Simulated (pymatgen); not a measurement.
# NiF₂: X-ray and neutron lines compared

NiF₂, orthorhombic, space group Pnnm (No. 58), a = 4.585 Å, b = 4.676 Å and c = 3.080 Å (computed by DFT). Both patterns were computed from this one structure by kinematic theory, for Mo Kα radiation (0.7107 Å) and neutrons of 1 Å (nuclear scattering alone). The axis Q = 4π sin θ/λ doesn’t depend on the wavelength, so lines of the same planes stand at the same place.

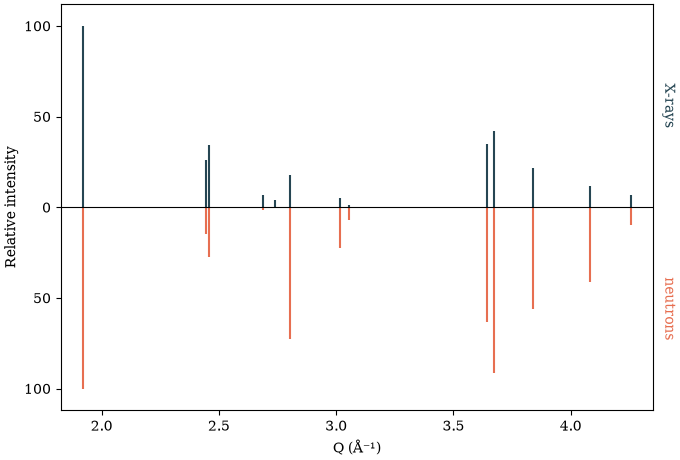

(110), at d = 3.274 Å, is the strongest line with both in the range shown. (111) goes from 18 % with X-rays to 72 % with neutrons. X-rays scatter from electrons, so Ni with 28 of them outweighs F with 9, and the atoms' scattering falls off towards high Q. Neutrons scatter from nuclei, without such a fall-off, and with scattering lengths that have nothing to do with the number of electrons: 10.3 fm for Ni and 5.7 fm for F. Both patterns are scaled to their strongest line in the range shown; lines under about 1 % are missing. The run says nothing on whether this crystal structure is the stable one.

Run times and hardware (pymatgen, NiF2), all on 1 thread of Arm Neoverse V1, shared host:

| run | wall time |
| --- | --- |
| X-ray powder pattern | 1.6 s |
| neutron powder pattern | 1.6 s |
